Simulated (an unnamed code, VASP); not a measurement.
# Cross-check of MnAs between VASP and the unnamed code, part 2 of 3

Wanted: the spread between two codes on one cell, functional and k mesh.  The cell comes out of the VASP series on this material, whose earlier steps may have relaxed, scaled or displaced it; both programs get it as it stands.

VASP 6.6.1 and the unnamed code.

So far. Step 2 (VASP: single point, r2SCAN): The run ends at a pressure of -2.09 GPa, with forces up to 0.42 eV/Å.

### Step 3. The unnamed code: single point, r2SCAN

Level of this step: the unnamed code beside VASP: Kohn-Sham DFT, plane waves, r2SCAN (unnamed code).

The unnamed code runs on its default PAW (the set named soft_2) files.

The same cell, functional, mesh and smearing now go to the unnamed code, which takes its cutoff from its data sets.

input.yaml reads:

```yaml
crystal:
  lattice:
    - [3.747483974, 0.0, 0.0]
    - [-1.873741987, 3.2454163217, 0.0]
    - [0.0, 0.0, 11.4324585502]
  atoms:
    - { symbol: Mn, position: [0.0, 0.0, 0.0], spin: 4.0 }
    - { symbol: Mn, position: [0.0, 0.0, 0.5], spin: -4.0 }
    - { symbol: Mn, position: [0.0, 0.0, 0.25], spin: 4.0 }
    - { symbol: Mn, position: [0.0, 0.0, 0.75], spin: -4.0 }
    - { symbol: As, position: [0.66666667, 0.33333333, 0.375] }
    - { symbol: As, position: [0.66666667, 0.33333333, 0.875] }
    - { symbol: As, position: [0.33333333, 0.66666667, 0.125] }
    - { symbol: As, position: [0.33333333, 0.66666667, 0.625] }
hamiltonian:
  xc: r2scan
  pseudopotentials: { kind: paw }
magnetization:
  spin_polarized: true
kpoints:
  mp_grid: { grid: [7, 7, 2] }
scf:
  occupations: { method: gaussian, width: 0.05 }
  n_extra_bands: 16
output:
  forces: true
  stress: true
  eigenvalues: true
  write_density: true
  write_potential: true
  elf: true
  volumetric_format: npy
```

Command:

```console
$ dft run input.yaml --threads 4 --pin off --max-ram 9216MiB --backend cpu --events-out ev --progress --plain --runs-dir out
```

Numbers of over 12 decimals in the logs are rounded to 6 here.

Log:

```text
scf.n_extra_bands = 16 over 60 filled bands (N_el = 120.0): the run solves 76 bands
Engine: dft, aarch64-unknown-linux-gnu
Pseudopotentials: kind: paw
Pseudopotential: Mn, paw, valence charge 15, recommended cutoff 500 eV (meta_gga), Mn.paw
Pseudopotential: As, paw, valence charge 15, recommended cutoff 500 eV (meta_gga), As.paw
Functional definition: r2SCAN
  parameter k0 = 0.174
  parameter k1 = 0.065
  parameter a1 = 4.9479
  exchange = r2scan_x(k0 = k0, k1 = k1, a1 = a1)
  correlation = r2scan_c
Crystal: 8 atoms, lattice volume = 139.043 Å³
Basis set: ecut = 500 eV, 3521 PW (Γ), exchange–correlation on 120×120×360 points (64 copies of the dense FFT grid, shifted against one another)
Bands: 76, of which v1, the nominal top of the filled ones, is band 60 counted from 1 (59 counted from 0)
Symmetry: 12 space group operations
Space group: P-6m2 (ITA 187), of the structure as read, at distance tolerance 5.2e-5 Å
Magnetic group: BNS 187.214 (UNI 1444), of the structure as read, at distance tolerance 5.2e-5 Å
k-points: 16 of 98 (time reversal used)
Non-local potential: Mn, projectors of the file, l = 0: 3, l = 1: 2, l = 2: 3, l = 3: 1
Non-local potential: As, projectors of the file, l = 0: 2, l = 1: 2, l = 2: 3, l = 3: 1
PAW form: soft (Blöchl's): semilocal exchange-correlation on the pseudo side does not see the compensation charge
PAW frozen core: Mn, regenerated for the run's functional (the file was generated under x = pbe(κ = 0.804, μ = 0.219515), c = pbe(β = 0.066725))
PAW frozen core: As, regenerated for the run's functional (the file was generated under x = pbe(κ = 0.804, μ = 0.219515), c = pbe(β = 0.066725))
PAW one-centre angular grid: Mn, 590 points (default); XC on 160 Gauss nodes
PAW one-centre angular grid: As, 590 points (default); XC on 160 Gauss nodes
Initial density: superposition of atomic densities (chi_scale 0.1, normalization cell)
Starting moments: Σ|m| = 16 μB on 4 of 8 sites
Starting magnetic order: antiferromagnet; a translation exchanges its spin sublattices: spin-degenerate at every k-point
Initial wavefunctions: pseudopotential atomic-orbital guess
Functional: x = r2scan, c = r2scan; τ floored in thin density (d = 2e-4 eV/Å³)
iter 1 solved again at ethr=8.32e-4 eV; its pass at ethr=3.10e-3 eV (dr2=9.98e-1 eV) is discarded
SCF iter   1: F=—  HF=-35075.548336 eV  |F-HF|=—  |Δ(HF+E_count)|=         —  Δρ=1.84e-2 (↑1.84e-2 ↓1.84e-2)  dr2=1.13e0  dr2_τ=1.28e-2  dr2_m=1.90e-1  M=0.000 μB ∫|m|=16.247 μB  β_m=0.30  ethr=8.32e-4  ⟨swp⟩=3.0  Hψ=5875  notcnv=0
Mixer restart at iter 1: flushing history
eigensolver tolerance schedule calibrated: the retry pair's looser diagonalisation under-reported the residual by θ = 0.12 (0.20/decade); ethr = c·dr2/N_el runs at the constant in force after the calibration composes with the one it found (an armed cap, an earlier calibration), c = 2.4e-2
preconditioner: auto → Resta (q_TF=auto, 2.662 Å⁻¹)  ε∞=8.9  [insulator: Δε(μ)=0.125 eV  Ē_g=7.762 eV  σ=0.050 eV  W_gap=0.59  n_scr=50 (ndim 8)  ℏωp=21.8 eV  f_vac=0.000  D(μ)=4.36/eV (n_scr^D=38)  ε∞_Penn≈8.9]
spin=Collinear: Resta preconditioning applied to the charge; magnetization (m = ρ↑ − ρ↓) channel mixes plain (no charge-response kernel on spin).
SCF iter   2: F=—  HF=-35076.015630 eV  |F-HF|=—  |Δ(HF+E_count)|=   4.67e-1  Δρ=1.57e-2 (↑1.57e-2 ↓1.57e-2)  dr2=5.02e-1  dr2_τ=4.39e-3  dr2_m=1.74e-1  M=0.000 μB ∫|m|=16.379 μB  β_m=0.30  ethr=2.28e-4  ⟨swp⟩=4.1  Hψ=2881  notcnv=0  defer=32  κ⁻¹=1.0e0(r=1)
SCF iter   3: F=—  HF=-35076.609962 eV  |F-HF|=—  |Δ(HF+E_count)|=   5.94e-1  Δρ=1.22e-2 (↑1.22e-2 ↓1.22e-2)  dr2=3.70e-1  dr2_τ=3.39e-3  dr2_m=8.75e-2  M=0.000 μB ∫|m|=16.388 μB  β_m=0.30  ethr=1.01e-4  ⟨swp⟩=2.3  Hψ=1992  notcnv=0  defer=124  κ⁻¹=5.7e-2(r=2)
SCF iter   4: F=—  HF=-35077.515050 eV  |F-HF|=—  |Δ(HF+E_count)|=   9.05e-1  Δρ=4.70e-3 (↑4.70e-3 ↓4.70e-3)  dr2=1.24e-1  dr2_τ=3.85e-4  dr2_m=7.06e-3  M=0.000 μB ∫|m|=16.348 μB  β_m=0.30  ethr=7.47e-5  ⟨swp⟩=3.0  Hψ=2388  notcnv=0  defer=124  κ⁻¹=6.5e-3(r=3)
SCF iter   5: F=—  HF=-35077.625173 eV  |F-HF|=—  |Δ(HF+E_count)|=         —  Δρ=3.96e-3 (↑3.96e-3 ↓3.96e-3)  dr2=3.62e-2  dr2_τ=3.38e-4  dr2_m=1.45e-2  M=0.000 μB ∫|m|=16.243 μB  β_m=0.30  ethr=2.50e-5  ⟨swp⟩=2.1  Hψ=2408  notcnv=0  defer=129  κ⁻¹=6.5e-3(r=3)
SCF iter   6: F=—  HF=-35077.622211 eV  |F-HF|=—  |Δ(HF+E_count)|=   2.96e-3  Δρ=2.80e-3 (↑2.80e-3 ↓2.80e-3)  dr2=2.11e-2  dr2_τ=1.63e-4  dr2_m=7.00e-3  M=0.000 μB ∫|m|=16.223 μB  β_m=0.30  ethr=7.31e-6  ⟨swp⟩=2.0  Hψ=1679  notcnv=0  defer=129  κ⁻¹=3.7e-3(r=4)
SCF iter   7: F=—  HF=-35077.613681 eV  |F-HF|=—  |Δ(HF+E_count)|=   8.53e-3  Δρ=9.85e-4 (↑9.85e-4 ↓9.85e-4)  dr2=4.18e-3  dr2_τ=4.02e-5  dr2_m=6.79e-5  M=0.000 μB ∫|m|=16.170 μB  β_m=0.30  ethr=4.25e-6  ⟨swp⟩=2.0  Hψ=2303  notcnv=0  defer=129  κ⁻¹=2.3e-5(r=5)
SCF iter   8: F=—  HF=-35077.619641 eV  |F-HF|=—  |Δ(HF+E_count)|=   5.96e-3  Δρ=4.66e-4 (↑4.66e-4 ↓4.66e-4)  dr2=9.71e-4  dr2_τ=8.01e-6  dr2_m=3.58e-5  M=0.000 μB ∫|m|=16.206 μB  β_m=0.30  ethr=8.43e-7  ⟨swp⟩=2.0  Hψ=2259  notcnv=0  defer=129  κ⁻¹=5.9e-6(r=6)
SCF iter   9: F=—  HF=-35077.619066 eV  |F-HF|=—  |Δ(HF+E_count)|=   5.76e-4  Δρ=2.46e-4 (↑2.46e-4 ↓2.46e-4)  dr2=1.44e-4  dr2_τ=1.45e-6  dr2_m=3.70e-5  M=0.000 μB ∫|m|=16.213 μB  β_m=0.30  ethr=1.96e-7  ⟨swp⟩=2.0  Hψ=2174  notcnv=0  defer=129  κ⁻¹=4.0e-6(r=7)
SCF iter  10: F=—  HF=-35077.624634 eV  |F-HF|=—  |Δ(HF+E_count)|=   5.57e-3  Δρ=1.94e-4 (↑1.94e-4 ↓1.94e-4)  dr2=1.88e-4  dr2_τ=8.14e-7  dr2_m=3.91e-6  M=0.000 μB ∫|m|=16.206 μB  β_m=0.30  ethr=2.91e-8  ⟨swp⟩=2.0  Hψ=2185  notcnv=0  defer=129  κ⁻¹=3.5e-6(r=8)
SCF iter  11: F=—  HF=-35077.624771 eV  |F-HF|=—  |Δ(HF+E_count)|=   1.38e-4  Δρ=1.13e-4 (↑1.13e-4 ↓1.13e-4)  dr2=6.00e-5  dr2_τ=3.52e-7  dr2_m=1.35e-6  M=0.000 μB ∫|m|=16.202 μB  β_m=0.30  ethr=2.91e-8  ⟨swp⟩=2.0  Hψ=2108  notcnv=0  defer=129  κ⁻¹=8.7e-6(r=8)
SCF iter  12: F=—  HF=-35077.624814 eV  |F-HF|=—  |Δ(HF+E_count)|=   4.22e-5  Δρ=5.15e-5 (↑5.15e-5 ↓5.15e-5)  dr2=8.62e-6  dr2_τ=7.44e-8  dr2_m=5.00e-7  M=0.000 μB ∫|m|=16.201 μB  β_m=0.30  ethr=1.21e-8  ⟨swp⟩=2.0  Hψ=2140  notcnv=0  defer=129  κ⁻¹=1.5e-6(r=8)
SCF iter  13: F=—  HF=-35077.624874 eV  |F-HF|=—  |Δ(HF+E_count)|=   6.04e-5  Δρ=1.40e-5 (↑1.40e-5 ↓1.40e-5)  dr2=5.50e-7  dr2_τ=6.51e-9  dr2_m=8.45e-8  M=0.000 μB ∫|m|=16.199 μB  β_m=0.30  ethr=1.74e-9  ⟨swp⟩=2.4  Hψ=2193  notcnv=0  defer=129  κ⁻¹=1.1e-6(r=8)
SCF iter  14: F=—  HF=-35077.624877 eV  |F-HF|=—  |Δ(HF+E_count)|=   3.12e-6  Δρ=6.62e-6 (↑6.62e-6 ↓6.62e-6)  dr2=9.57e-8  dr2_τ=1.83e-9  dr2_m=1.96e-8  M=0.000 μB ∫|m|=16.199 μB  β_m=0.30  ethr=1.11e-10  ⟨swp⟩=2.0  Hψ=2147  notcnv=0  defer=129  κ⁻¹=6.3e-7(r=8)
SCF iter  15: F=—  HF=-35077.624877 eV  |F-HF|=—  |Δ(HF+E_count)|=   3.17e-7  Δρ=3.81e-6 (↑3.81e-6 ↓3.81e-6)  dr2=5.03e-8  dr2_τ=3.00e-10  dr2_m=4.85e-9  M=0.000 μB ∫|m|=16.199 μB  β_m=0.30  ethr=1.93e-11  ⟨swp⟩=2.0  Hψ=2173  notcnv=0  defer=129  κ⁻¹=6.9e-7(r=8)
SCF iter  16: F=-35077.624878 eV  HF=-35077.624878 eV  |F-HF|=3.96e-8  |Δ(HF+E_count)|=   4.90e-7  Δρ=3.54e-6 (↑3.54e-6 ↓3.54e-6)  dr2=6.59e-8  dr2_τ=3.80e-10  dr2_m=2.63e-9  M=0.000 μB ∫|m|=16.199 μB  ethr=1.01e-11  ⟨swp⟩=10.9  Hψ=8389  notcnv=0
SCF 1 converged in 16 iterations: F = -35077.624878 eV  dr2 = 6.59e-8
  greatest PAW one-centre occupation: 1.004 electrons in one spin orbital (limit 2), on the Mn atom at site 3 (counted from 0), in its partial waves of l = 1
this state was not tested for a lower state beside it, because the mixer in use, unlike msr1, does not test its closes by its own steps (another_mixer; see scf.mixing.algorithm and scf.lower_state_search)
SCF converged after 16 iterations
Magnetization: 0.0000 μB (60.0000 up, 60.0000 down)
Absolute magnetization: 16.2048 μB (∫|ρ↑−ρ↓|, with the PAW one-centre terms)
Spin contamination: 7.8829 ħ² per cell (⟨S²⟩ above its minimum at these occupations)
Per-site moments (μB) at R_I (Å): [(3.650865, 1.069594), (-3.650865, 1.069594), (3.650865, 1.069594), (-3.650865, 1.069594), (3.551847996239156e-17, 1.069594), (7.684288150087902e-17, 1.069594), (-0.179081, 1.069594), (0.179081, 1.069594)]
Free energy (F): -35077.624878 eV
Harris-Foulkes:  -35077.624878 eV  (|F-HF|=3.96e-8)
Internal energy: -35077.619657 eV  (E = F + TS)
E sigma→0 (E₀):  -35077.622267 eV
Entropy (-TS):   -0.005221 eV (-0.653 meV/atom)
Fermi energy:    12.869793 eV
--- Per-component energies (eV) ---
  E_band       = -1996.276290
  E_kinetic    = 1620.871997
  E_local      = -14459.660431  (includes V_loc(G=0)·N_el)
  E_nonlocal   = -1680.850954
  E_hartree    = 6923.070430
  E_xc         = -731.473113
  E_vxc        = -976.185663  (∫ρ·V_xc dr)
  E_paw        = -12650.958637  (= ΣΔE_a)
  E_vpaw       = -407.478800  (= ΣTr[D̂ρ^β])
  E_aug_tail   = -0.000045  (compensation charges beyond the density's cutoff)
  E_vtau       = 60.863919  (kinetic-family band-sum trace: ∫τ·v_τ [+ j·A + Jᵃ·Aᵃ] dr)
  E_ewald      = -14091.657100
  E_core_change = -6.961804  (= ΣΔE_core)
  E_smearing   = -0.005221  (= −TS)
  E_closure    = 0.000000  (closes the sum)
  Σ components = -35077.624878   (vs F -35077.624878, Δ=0.00e0)
--- Forces (eV/Å), atoms counted from 1 ---
  atom   1  Mn    -0.00000000    -0.00000000    -0.42550847
  atom   2  Mn     0.00000000     0.00000000    -0.42550847
  atom   3  Mn    -0.00000000    -0.00000000     0.42550847
  atom   4  Mn     0.00000000     0.00000000     0.42550847
  atom   5  As     0.00000000     0.00000000     0.00000000
  atom   6  As     0.00000000     0.00000000    -0.00000000
  atom   7  As     0.00000000     0.00000000     0.00000000
  atom   8  As     0.00000000     0.00000000     0.00000000
  max |Σ_I F_I| component: 6.94e-18 eV/Å
--- Stress (GPa, compression-positive) ---
       -2.048897       0.000000       0.000000
        0.000000      -2.048897       0.000000
        0.000000       0.000000      -1.218986
  P = ⅓ Tr σ = -1.7723 GPa (-17.723 kbar)
--- Band table (eV; the first three rows and the last of 32) ---
  k-point 0 ↑: bands = [... 56 lower, 12.1452, 13.2374, 13.2374, 13.5376, 13.6946, 13.6946, 14.2140, 14.4614, ... 12 higher]
  k-point 1 ↑: bands = [... 56 lower, 12.4620, 12.8008, 13.6511, 13.6511, 13.8428, 13.8428, 13.9319, 14.1519, ... 12 higher]
  k-point 2 ↑: bands = [... 56 lower, 12.0777, 12.1354, 12.4616, 13.2900, 13.5846, 13.8422, 13.9738, 14.3859, ... 12 higher]
  k-point 15 ↓: bands = [... 56 lower, 10.4686, 10.5546, 11.4816, 11.8224, 12.8507, 13.5608, 13.8387, 14.2859, ... 12 higher]
```

Wall time 20 s (4 threads of Arm Neoverse V2, shared host); peak memory 1 GiB.

The run ends at a pressure of -1.77 GPa, with forces up to 0.43 eV/Å.

### Step 4. Comparison

Known differences besides the PAW data sets themselves: VASP keeps PBE cores, the unnamed code makes them for the functional; the data sets hold 120 valence electrons in the unnamed code (default PAW (the set named soft_2) files) and 72 in VASP; the cutoff is 500 eV in the unnamed code and 400 eV in VASP; site moments are counted in spheres of each program's own size. Total energies have different zeros and are not compared.

The two programs side by side:

```tsv
quantity	unnamed code	VASP	difference
pressure (GPa)	-1.77	-2.09	+0.31
moment on Mn1 (μB)	3.65	3.69	-0.04
moment on Mn2 (μB)	-3.65	-3.69	+0.04
moment on Mn3 (μB)	3.65	3.69	-0.04
moment on Mn4 (μB)	-3.65	-3.69	+0.04
moment on As8 (μB)	0.18	0.18	0.00
moment on As7 (μB)	-0.18	-0.18	0.00
```

Forces (eV/Å; atoms numbered as in POSCAR):

```tsv
atom	unnamed code x, y, z	VASP x, y, z
Mn1	0.000, 0.000, -0.426	0.000, 0.000, -0.424
Mn2	0.000, 0.000, -0.426	0.000, 0.000, -0.424
Mn3	0.000, 0.000, 0.426	0.000, 0.000, 0.424
Mn4	0.000, 0.000, 0.426	0.000, 0.000, 0.424
As5	0.000, 0.000, 0.000	0.000, 0.000, 0.000
As6	0.000, 0.000, 0.000	0.000, 0.000, 0.000
As7	0.000, 0.000, 0.000	0.000, 0.000, 0.000
As8	0.000, 0.000, 0.000	0.000, 0.000, 0.000
```

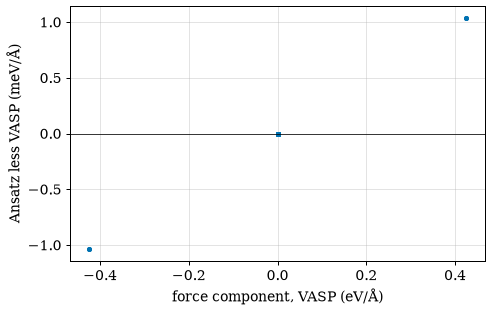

Difference of the force components against their size.

The forces differ by 0.4 meV/Å r.m.s., which is 0.2 % of the r.m.s. force of 0.17 eV/Å (both taken over all components). The unnamed code's pressure holds a Pulay correction of 0.07 GPa; VASP's holds none.

### Step 5. VASP: relaxation of cell and atoms, r2SCAN

The relaxed volume is the usual yardstick between codes: its relative difference is about their pressure difference at one cell divided by the bulk modulus.

INCAR reads:

```
SYSTEM = MnAs
PREC = Accurate
ENCUT = 400
EDIFF = 1E-06
NELM = 100
ISMEAR = 0
SIGMA = 0.05
LREAL = .FALSE.
ALGO = Normal
METAGGA = R2SCAN
LASPH = .TRUE.
NBANDS = 31
ISPIN = 2
MAGMOM = 3.78 3.78 -0.17 -0.17
LMAXMIX = 4
LORBIT = 11
LWAVE = .FALSE.
LCHARG = .FALSE.
KPAR = 8
IBRION = 2
NSW = 60
ISIF = 3
EDIFFG = -0.01
```

POSCAR reads:

```
MnAs
1.0
    3.7474839740      0.0000000000      0.0000000000
   -1.8737419870      3.2454163217      0.0000000000
    0.0000000000      0.0000000000      5.7162292751
Mn As
2 2
Direct
    0.0000000000      0.0000000000      0.0000000000
    0.0000000000      0.0000000000      0.5000000000
    0.6666666700      0.3333333300      0.7500000000
    0.3333333300      0.6666666700      0.2500000000
```

KPOINTS reads:

```
Automatic mesh
0
Gamma
7 7 4
0 0 0
```

The projector-augmented-wave data sets are Mn_pv and As (PBE family, release 64).

Command:

```console
$ mpirun -np 8 vasp_std
```

Log:

```text
[banner, memory and clock lines left out]
running    8 mpi-ranks, on    1 nodes
[...]
[... a notice as in an earlier step ...]

 [... a notice as in an earlier step ...]

 LDA part: xc-table for (None), standard interpolation
 POSCAR, INCAR and KPOINTS ok, starting setup
[...]
entering main loop
       N       E                     dE             d eps       ncg     rms          rms(c)
DAV:   1     0.272650128616E+03    0.27265E+03   -0.17389E+04  3288   0.105E+03
DAV:   2    -0.517390163762E+02   -0.32439E+03   -0.30847E+03  3116   0.333E+02
DAV:   3    -0.689830505869E+02   -0.17244E+02   -0.16955E+02  3466   0.862E+01
DAV:   4    -0.692374217757E+02   -0.25437E+00   -0.25416E+00  3186   0.105E+01
[...]
DAV:  16    -0.608621362344E+02    0.11494E-04   -0.27034E-06  2681   0.941E-03    0.680E-03
DAV:  17    -0.608621313165E+02    0.49179E-05   -0.81523E-07  1777   0.743E-03    0.180E-03
DAV:  18    -0.608621320980E+02   -0.78153E-06   -0.79914E-08  1544   0.219E-03
[...]
DAV:   9    -0.608623347020E+02    0.13116E-05   -0.61816E-08  1565   0.194E-03    0.110E-03
DAV:  10    -0.608623348179E+02   -0.11591E-06   -0.14513E-08  1530   0.972E-04
   2 F= -.60862335E+02 E0= -.60861330E+02  d E =-.202720E-03  mag=     7.3461
 trial-energy change:   -0.000203  1 .order   -0.000132   -0.000519    0.000255
 step:   0.7682(harm=  0.6701)  dis= 0.00000  next Energy=   -60.862364 (dE=-0.231E-03)
[...]
N       E                     dE             d eps       ncg     rms          rms(c)
DAV:   1    -0.608630167146E+02   -0.68201E-03   -0.74209E-03  3291   0.958E-01    0.251E-01
DAV:   2    -0.608626087693E+02    0.40795E-03   -0.29704E-03  3354   0.689E-01    0.283E-01
DAV:   3    -0.608623708964E+02    0.23787E-03   -0.27489E-04  3306   0.217E-01    0.380E-02
DAV:   4    -0.608623616946E+02    0.92018E-05   -0.37101E-05  3292   0.517E-02    0.234E-02
DAV:   5    -0.608623526171E+02    0.90775E-05   -0.21360E-05  3172   0.318E-02    0.804E-03
DAV:   6    -0.608623554079E+02   -0.27908E-05   -0.70134E-07  1884   0.535E-03    0.459E-03
DAV:   7    -0.608623560323E+02   -0.62444E-06   -0.24099E-07  1544   0.368E-03
   3 F= -.60862356E+02 E0= -.60861356E+02  d E =-.223934E-03  mag=     7.3465
[...]
reached required accuracy - stopping structural energy minimisation
```

Hardware: 8 MPI ranks of AMD EPYC 7R43 (Zen 3), shared host.

From OUTCAR (step 5):

```text
  Total        0.0147497      0.0147497      0.0344344      0.0000000     -0.0000000      0.0000000
  in kB        0.3410431      0.3410431      0.7961918      0.0000000     -0.0000000      0.0000000
  external PRESSURE =       0.4927593 kB  Pullay stress =       0.0000000 kB

 POSITION                                       TOTAL-FORCE (eV/Angst)
 -----------------------------------------------------------------------------------
      0.00000      0.00000      0.00000         0.000000      0.000000     -0.000000
     -0.00000      0.00000      2.85552         0.000000      0.000000     -0.000000
      1.87150      1.08051      4.28328         0.000000     -0.000000      0.000000
     -0.00000      2.16102      1.42776        -0.000000      0.000000     -0.000000
 -----------------------------------------------------------------------------------
    total drift:                                0.000000     -0.000000     -0.000000

  FREE ENERGIE OF THE ION-ELECTRON SYSTEM (eV)
  ---------------------------------------------------
  free  energy   TOTEN  =       -60.8623560323 eV

  energy  without entropy=      -60.8603561624  energy(sigma->0) =      -60.86135610

 reached required accuracy - stopping structural energy minimisation

 magnetization (x)
# of ion       s       p       d       tot
------------------------------------------
    1        0.042   0.035   3.702   3.779
    2        0.042   0.035   3.702   3.779
    3        0.021  -0.197   0.009  -0.168
    4        0.021  -0.197   0.009  -0.168
--------------------------------------------------
tot          0.126  -0.326   7.423   7.223

[... 3 further parts left out ...]
[key lines of the parts left out:]
E-fermi :   6.7513
```

### Step 6. The unnamed code: relaxation of cell and atoms, r2SCAN

The same cell, functional, mesh and smearing now go to the unnamed code, which takes its cutoff from its data sets.

The cell comes out of the VASP series on this material, whose earlier steps may have relaxed, scaled or displaced it; both programs get it as it stands.

input.yaml reads:

```yaml
crystal:
  lattice:
    - [3.747483974, 0.0, 0.0]
    - [-1.873741987, 3.2454163217, 0.0]
    - [0.0, 0.0, 5.7162292751]
  atoms:
    - { symbol: Mn, position: [0.0, 0.0, 0.0], spin: 3.78 }
    - { symbol: Mn, position: [0.0, 0.0, 0.5], spin: 3.78 }
    - { symbol: As, position: [0.66666667, 0.33333333, 0.75], spin: -0.17 }
    - { symbol: As, position: [0.33333333, 0.66666667, 0.25], spin: -0.17 }
hamiltonian:
  xc: r2scan
  pseudopotentials: { kind: paw }
magnetization:
  spin_polarized: true
kpoints:
  mp_grid: { grid: [7, 7, 4] }
scf:
  occupations: { method: gaussian, width: 0.05 }
relax:
  f_tol: 0.01
  max_steps: 60
  cell: { stress_tol: 0.05 }
output:
  forces: true
  stress: true
```

Command:

```console
$ dft run input.yaml --threads 4 --pin off --max-ram 9216MiB --backend cpu --events-out ev --progress --plain --runs-dir out
```

Log:

```text
[...]
Crystal: 4 atoms, lattice volume = 69.522 Å³
Basis set: ecut = 500 eV, 1749 PW (Γ), exchange–correlation on 120×120×180 points (64 copies of the dense FFT grid, shifted against one another)
Bands: 41, of which v1, the nominal top of the filled ones, is band 30 counted from 1 (29 counted from 0)
Symmetry: 24 space group operations
[...]
cell:  # Å, volume = 69.5875 Å³
    - [3.745247, 0.0, 0.0]
    - [-1.872623, 3.243479, 0.0]
    - [0.0, 0.0, 5.728482]
  atoms:
    - { symbol: Mn, position: [0, 0, 0] }
    - { symbol: Mn, position: [0, 0, 0.500000] }
    - { symbol: As, position: [0.666667, 0.333333, 0.750000] }
    - { symbol: As, position: [0.333333, 0.666667, 0.250000] }
[key lines of the parts left out:]
SCF converged after 10 iterations
Magnetization: 7.3481 μB (33.6740 up, 26.3260 down)
Free energy (F): -17538.941495 eV
Fermi energy:    12.998480 eV
P = ⅓ Tr σ = 0.0062 GPa (0.062 kbar)
```

Run time: 15 s. Hardware: 4 threads; peak memory 0.68 GiB.

### Step 7. Comparison

What differs besides the data sets and the points named for the pairs above, as far as they apply: both relaxations stop at a tolerance, which leaves soft axes loose, and VASP keeps its plane-wave basis; the data sets hold 60 valence electrons in the unnamed code (default PAW (the set named soft_2) files) and 36 in VASP; the unnamed code adds a Pulay correction to the stress that steers its cell, VASP none. Total energies have different zeros and are not compared.

The two programs side by side:

```tsv
quantity	unnamed code	VASP	difference
volume (Å³)	69.59	69.29	+0.43 %
edge a after relaxation, in the typed setting (Å)	3.745	3.743	+0.06 %
edge c after relaxation, in the typed setting (Å)	5.729	5.711	+0.31 %
total moment (μB)	7.35	7.35	0.00
moment on Mn1 (μB)	3.74	3.78	-0.04
moment on Mn2 (μB)	3.74	3.78	-0.04
moment on As3 (μB)	-0.17	-0.17	0.00
moment on As4 (μB)	-0.17	-0.17	0.00
```

The walks stopped with 0.01 GPa left in the unnamed code and 0.05 GPa in VASP; each walk ends within a tolerance, so the volume difference is uncertain by about these residues over the bulk modulus, most in soft cells.

[end of part 2 of 3]

[Lines on the potential files, build, host, timing and source positions are cut from VASP's logs without a mark.]

[Logs are printed without paths, hosts, clocks, repeated set-up lines and the standing remarks that a program may print on its own settings, such as how far it seeks lower states.]

[Hosts, paths, dates, database ids (printed as entryN), source tags and the programs' standing remarks are cut or masked in the printed files.]
